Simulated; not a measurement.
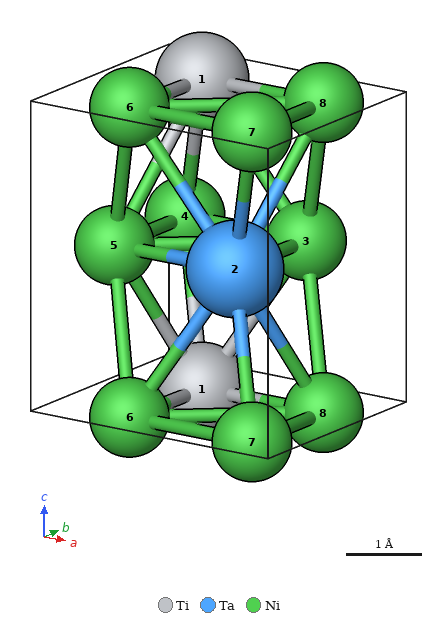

**Figure 1.** The input geometry (ball-and-stick view of the cell of the calculation, seen slightly off an axis; atoms are numbered from 1 in the order of the input). An atom can appear more than once, as a periodic image. Near neighbours in the periodic cell (some may lie outside the picture): Ti has 12 Ni at 2.54 to 2.58 Å; Ta has 12 Ni at 2.54 to 2.59 Å; Ni has 8 Ni at 2.46 to 2.62 Å, 2 Ta at 2.54 to 2.59 Å and 2 Ti at 2.54 to 2.58 Å.

**TaTiNi6: single-point calculation**

The run: single-point calculation of TaTiNi6 (P-6m2, 8 atoms in the cell). Method and program: DFT LDA, scalar-relativistic, plane waves, PAW, no spin polarisation.

The structure derives from a Materials Project entry. Figures and captions count atoms from 1; the log counts them from 0 in places.

Input:
```yaml
crystal:
  lattice:
    - [5.0788047927, 0.0, 0.0]
    - [-2.5394023964, 4.3983739714, 0.0]
    - [0.0, 0.0, 4.19654118]
  atoms:
    - { symbol: Ti, position: [0.33333333, 0.66666667, 0.0] }
    - { symbol: Ta, position: [0.66666667, 0.33333333, 0.5] }
    - { symbol: Ni, position: [0.6738987, 0.83694935, 0.5] }
    - { symbol: Ni, position: [0.16305065, 0.83694935, 0.5] }
    - { symbol: Ni, position: [0.16305065, 0.3261013, 0.5] }
    - { symbol: Ni, position: [0.32272158, 0.16136079, 0.0] }
    - { symbol: Ni, position: [0.83863921, 0.16136079, 0.0] }
    - { symbol: Ni, position: [0.83863921, 0.67727842, 0.0] }
basis:
  ecutwfc: 420
  fft_grid_basis: typed
kpoints:
  mp_grid: { grid: [9, 9, 8] }
hamiltonian:
  xc: lda
  pseudopotentials: { kind: paw }
scf:
  occupations: { method: gaussian, width: 0.05 }
output:
  forces: true
  stress: true
  eigenvalues: true
  bader: true
  write_density: true
  volumetric_format: npy
  elf: true
```

Launched with:
```bash
dft run input.yaml --threads 2 --pin off --max-ram 4096MiB --backend cpu --events-out ev --progress --plain --runs-dir out
```

Log:
```
Engine: dft, x86_64-unknown-linux-gnu
Pseudopotentials: kind: paw
Pseudopotential: Ti, paw, valence charge 12, recommended cutoff 420 eV (normal), Ti.paw
Pseudopotential: Ta, paw, valence charge 13, recommended cutoff 420 eV (normal), Ta.paw
Pseudopotential: Ni, paw, valence charge 18, recommended cutoff 420 eV (normal), Ni.paw
Functional definition: SPW92
  exchange = slater_x
  correlation = pw_c
Crystal: 8 atoms, lattice volume = 93.744 Å³
Basis set: ecut = 420 eV, 1845 PW (Γ)
Bands: 80, of which v1, the nominal top of the filled ones, is band 67 counted from 1 (66 counted from 0)
Symmetry: 12 space group operations
Space group: P-6m2 (ITA 187), of the structure as read, at distance tolerance 4.5e-5 Å
k-points: 60 of 648 (time reversal used)
Non-local potential: Ti, projectors of the file, l = 0: 3, l = 1: 2, l = 2: 3, l = 3: 1
Non-local potential: Ta, projectors of the file, l = 0: 3, l = 1: 2, l = 2: 2, l = 3: 1
Non-local potential: Ni, projectors of the file, l = 0: 3, l = 1: 2, l = 2: 3, l = 3: 1
PAW form: soft (Blöchl's): semilocal exchange-correlation on the pseudo side does not see the compensation charge
PAW frozen core: Ti, regenerated for the run's functional, and the local potential with it (the file was generated under x = pbe(κ = 0.804, μ = 0.2195149727645171), c = pbe(β = 0.06672455060314922))
PAW frozen core: Ta, regenerated for the run's functional, and the local potential with it (the file was generated under x = pbe(κ = 0.804, μ = 0.2195149727645171), c = pbe(β = 0.06672455060314922))
PAW frozen core: Ni, regenerated for the run's functional, and the local potential with it (the file was generated under x = pbe(κ = 0.804, μ = 0.2195149727645171), c = pbe(β = 0.06672455060314922))
PAW one-centre angular grid: Ti, 590 points (default); XC on 64 Gauss nodes
PAW one-centre angular grid: Ta, 590 points (default); XC on 64 Gauss nodes
PAW one-centre angular grid: Ni, 590 points (default); XC on 64 Gauss nodes
Initial density: superposition of atomic densities (neutral atoms: chi_scale 0, normalization atom), corrected by the library's trained network
Initial wavefunctions: pseudopotential atomic-orbital guess
Functional: x = slater, c = lda
SCF iter   1: F=—  HF=-46776.836393 eV  |F-HF|=—  |Δ(HF+E_count)|=         —  Δρ=2.27e-2  dr2=2.25e-1  ethr=1.77e-3  ⟨swp⟩=5.5  Hψ=13928  notcnv=0  defer=59
preconditioner: auto → Kerker (q_TF=auto, 2.892 Å⁻¹)  [metal: Δε(μ)=0.021 eV  Ē_g=5.188 eV  σ=0.050 eV  W_gap=0.23  n_scr=44 (ndim 8)  ℏωp=31.9 eV  f_vac=0.000  D(μ)=5.55/eV (n_scr^D=58)]
SCF iter   2: F=—  HF=-46776.804563 eV  |F-HF|=—  |Δ(HF+E_count)|=   3.18e-2  Δρ=5.77e-3  dr2=1.23e-2  ethr=1.69e-4  ⟨swp⟩=2.9  Hψ=9597  notcnv=0  defer=320
SCF iter   3: F=—  HF=-46776.803124 eV  |F-HF|=—  |Δ(HF+E_count)|=   1.44e-3  Δρ=2.00e-3  dr2=1.92e-3  ethr=9.25e-6  ⟨swp⟩=1.1  Hψ=4619  notcnv=0  defer=320
SCF iter   4: F=—  HF=-46776.802819 eV  |F-HF|=—  |Δ(HF+E_count)|=   3.05e-4  Δρ=3.06e-4  dr2=1.02e-4  ethr=1.45e-6  ⟨swp⟩=1.2  Hψ=4703  notcnv=0  defer=320
SCF iter   5: F=—  HF=-46776.802803 eV  |F-HF|=—  |Δ(HF+E_count)|=   1.59e-5  Δρ=6.97e-5  dr2=4.83e-6  ethr=7.65e-8  ⟨swp⟩=2.1  Hψ=6540  notcnv=0  defer=320
SCF iter   6: F=—  HF=-46776.802811 eV  |F-HF|=—  |Δ(HF+E_count)|=   7.58e-6  Δρ=2.97e-5  dr2=6.31e-7  ethr=3.64e-9  ⟨swp⟩=2.0  Hψ=8121  notcnv=0  defer=320
SCF iter   7: F=—  HF=-46776.802811 eV  |F-HF|=—  |Δ(HF+E_count)|=   2.90e-8  Δρ=1.08e-5  dr2=1.08e-7  ethr=7.52e-11  ⟨swp⟩=8.8  Hψ=19288  notcnv=0
SCF iter   8: F=-46776.802811 eV  HF=-46776.802811 eV  |F-HF|=5.92e-9  |Δ(HF+E_count)|=   1.46e-8  Δρ=2.38e-6  dr2=7.29e-9  ethr=7.52e-11  ⟨swp⟩=3.8  Hψ=13625  notcnv=0
SCF 1 converged in 8 iterations: F = -46776.802811 eV  dr2 = 7.29e-9
  greatest PAW one-centre occupation: 1.001 electrons in one spin orbital (limit 2), on the Ni atom at site 3 (counted from 0), in its partial waves of l = 1
SCF converged after 8 iterations
Free energy (F): -46776.802811 eV
Harris-Foulkes:  -46776.802811 eV  (|F-HF|=5.92e-9)
Internal energy: -46776.795668 eV  (E = F + TS)
E sigma→0 (E₀):  -46776.799239 eV
Entropy (-TS):   -0.007143 eV (-0.893 meV/atom)
Fermi energy:    18.872429 eV
--- Per-component energies (eV) ---
  E_band       = -1855.390245
  E_kinetic    = 2349.011866
  E_local      = -22849.512527  (includes V_loc(G=0)·N_el)
  E_nonlocal   = 3853.892179
  E_hartree    = 9608.936599
  E_xc         = -827.398898
  E_vxc        = -991.067100  (∫ρ·V_xc dr)
  E_paw        = -18521.806028  (= ΣΔE_a)
  E_vpaw       = -3435.585924  (= ΣTr[D̂ρ^β])
  E_aug_tail   = 0.002892  (compensation charges beyond the density's cutoff)
  E_ewald      = -20393.111328
  E_core_change = 3.189576  (= ΣΔE_core)
  E_smearing   = -0.007143  (= −TS)
  E_closure    = 0.000000  (closes the sum)
  Σ components = -46776.802811   (vs F -46776.802811, Δ=0.00e0)
--- Forces (eV/Å), atoms counted from 1 ---
  atom   1  Ti    -0.00000000    -0.00000000    -0.00000000
  atom   2  Ta     0.00000000     0.00000000     0.00000000
  atom   3  Ni    -0.00568334    -0.00328128    -0.00000000
  atom   4  Ni     0.00568334    -0.00328128     0.00000000
  atom   5  Ni    -0.00000000     0.00656256    -0.00000000
  atom   6  Ni     0.02252040     0.01300216     0.00000000
  atom   7  Ni    -0.02252040     0.01300216    -0.00000000
  atom   8  Ni     0.00000000    -0.02600432     0.00000000
  max |Σ_I F_I| component: 4.28e-17 eV/Å
--- Stress (GPa, compression-positive) ---
       -9.572650      -0.000000      -0.000000
       -0.000000      -9.572650       0.000000
       -0.000000       0.000000      -9.032648
  P = ⅓ Tr σ = -9.3926 GPa (-93.926 kbar)
--- Band table (eV; the first three rows and the last of 60) ---
  k-point 0: bands = ["-83.8181", "-83.8001", "-83.8001", "-83.7981", "-83.7874", "-83.7874", "-49.3127", "-44.7822", "-44.7822", "-44.7301", "-44.7144", "-44.6768", "-44.6768", "-44.6722", "-44.6363", "-44.6090", "-44.5937", "-44.5937", "-44.5782", "-44.5782", "-44.5566", "-44.5566", "-44.5106", "-44.5106", "-44.4968", "-37.7918", "-15.8863", "-15.8863", "-15.7899", "-14.3975", "-14.3975", "-14.3126", "9.7275", "13.6158", "13.8380", "13.8380", "14.4714", "14.4714", "14.5837", "14.5837", "14.5955", "14.7555", "14.9859", "16.3162", "16.4081", "16.4977", "16.4977", "16.6142", "16.6142", "16.7177", "16.7177", "16.8240", "16.8821", "16.8821", "17.0191", "17.0405", "17.0405", "17.0697", "17.0697", "17.4942", "17.4942", "17.7801", "18.1491", "18.2326", "18.2768", "18.6189", "19.5060", "19.5060", "19.7756", "19.7756", "20.2668", "20.2668", "20.8094", "20.8094", "22.0911", "22.0911", "22.6530", "23.4979", "23.9469", "23.9469"]
  k-point 1: bands = ["-83.8175", "-83.7998", "-83.7998", "-83.7987", "-83.7876", "-83.7876", "-49.3128", "-44.7831", "-44.7831", "-44.7296", "-44.7143", "-44.6783", "-44.6783", "-44.6747", "-44.6298", "-44.6095", "-44.5909", "-44.5909", "-44.5782", "-44.5782", "-44.5565", "-44.5565", "-44.5111", "-44.5111", "-44.5008", "-37.7917", "-15.8859", "-15.8859", "-15.7920", "-14.3974", "-14.3974", "-14.3140", "9.8854", "13.5701", "13.7449", "13.7449", "14.3204", "14.3204", "14.5304", "14.6982", "14.9412", "14.9412", "15.2231", "16.0004", "16.0004", "16.0215", "16.4654", "16.6013", "16.6013", "16.6315", "16.8387", "16.8387", "16.9040", "16.9040", "16.9916", "16.9916", "17.4940", "17.4940", "17.5718", "17.5800", "17.5800", "17.7183", "18.1268", "18.1727", "18.2735", "18.2969", "19.4962", "19.4962", "19.7841", "19.7841", "20.2758", "20.2758", "20.6807", "20.6807", "21.9326", "21.9326", "22.4692", "23.7111", "23.7791", "23.7791"]
  k-point 2: bands = ["-83.8158", "-83.8005", "-83.7992", "-83.7992", "-83.7882", "-83.7882", "-49.3129", "-44.7854", "-44.7854", "-44.7284", "-44.7142", "-44.6816", "-44.6816", "-44.6791", "-44.6143", "-44.6107", "-44.5842", "-44.5842", "-44.5784", "-44.5784", "-44.5562", "-44.5562", "-44.5124", "-44.5124", "-44.5120", "-37.7914", "-15.8848", "-15.8848", "-15.7971", "-14.3970", "-14.3970", "-14.3172", "10.3430", "13.3673", "13.6189", "13.6189", "14.2187", "14.2187", "14.4088", "14.7388", "15.3535", "15.3535", "15.5105", "15.5436", "15.5436", "15.6204", "16.5116", "16.5857", "16.5857", "16.6322", "16.8377", "16.8377", "16.9867", "16.9867", "17.0724", "17.0962", "17.0962", "17.6282", "17.6282", "17.9048", "18.0706", "18.0706", "18.1697", "18.1931", "18.2644", "18.5636", "19.4585", "19.4585", "19.8159", "19.8159", "20.1178", "20.1178", "20.5568", "20.5568", "21.5795", "21.5795", "21.9236", "23.3624", "23.3624", "23.5092"]
  k-point 59: bands = ["-83.8072", "-83.8032", "-83.7996", "-83.7982", "-83.7937", "-83.7893", "-49.3151", "-44.7793", "-44.7678", "-44.7472", "-44.6780", "-44.6758", "-44.6722", "-44.6432", "-44.6264", "-44.6168", "-44.6051", "-44.5914", "-44.5820", "-44.5776", "-44.5707", "-44.5567", "-44.5292", "-44.5194", "-44.5142", "-37.7890", "-15.8966", "-15.8964", "-15.8055", "-14.4038", "-14.4024", "-14.3212", "13.5342", "13.7662", "13.7754", "14.0834", "14.1245", "14.2056", "15.4366", "15.4821", "15.4948", "15.5009", "15.6997", "15.7639", "15.7791", "15.8098", "15.8436", "15.9510", "16.1637", "16.1914", "16.2480", "16.2936", "16.3191", "16.3300", "16.5575", "16.6772", "17.1534", "17.1951", "17.3254", "17.4591", "17.4663", "17.5060", "17.5307", "17.6247", "18.0696", "18.1154", "18.6153", "18.6320", "19.5006", "19.5721", "19.8931", "19.9011", "20.5456", "20.7244", "21.2411", "21.4051", "21.6197", "21.9124", "25.1564", "26.3362"]
--- Bader charges: 8 sites ---
  site symbol  charge [e]  shift [e]
     0     Ti      1.3188     0.0049
     1     Ta      1.2140     0.0001
     2     Ni     -0.4245     0.0009
     3     Ni     -0.4245     0.0009
     4     Ni     -0.4245     0.0009
     5     Ni     -0.4197     0.0007
     6     Ni     -0.4197     0.0007
     7     Ni     -0.4197     0.0007
  estimated error of the sums over rays = 6.8e-4 e
```

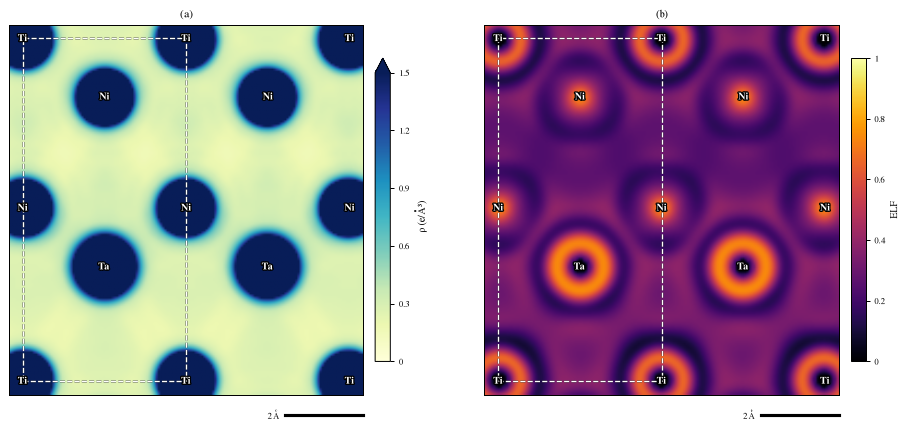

**Figure 2.** (a) valence electron density; (b) ELF on the (110) plane of the conventional cell. Ta–Ni (2.59 Å): ρ is about 0.36 e/Å³ halfway; the ELF is about 0.25 at the midpoint (no localised pair between them). Away from the nuclei the density in this plane falls to 0.16 e/Å³ at its lowest. The strong features right at Ti, Ta and Ni lie inside the PAW spheres (semicore, d or f shells) and say nothing about bonding. In a PAW calculation such maps are meaningful between the atoms, not at the nuclei.

Results in brief:

| quantity | value |
| --- | --- |
| outcome | converged |
| space group (tolerance 0.01 Å) | P-6m2 (187) |
| electrons treated | 133 |
| free energy | −46776.8028 eV |
| Fermi energy | 18.872 eV |
| gap on the k-point mesh | none (metallic) |
| pressure | −9.39 GPa |
| largest force (length of the vector) | 0.026 eV/Å |
| hardware | 2 threads of Intel Xeon @ 2.70GHz, 189 GiB of memory available, shared host |
| wall time | 72 s (CPU time 2.4 min) |
| peak memory | 0.65 GiB |

Remarks:

The run has no spin polarisation, so a magnetic state may lie lower. Spin–orbit coupling is left out, which matters for Ta. The cell is under a tension of 9.4 GPa at this level, so it is not at its equilibrium volume.
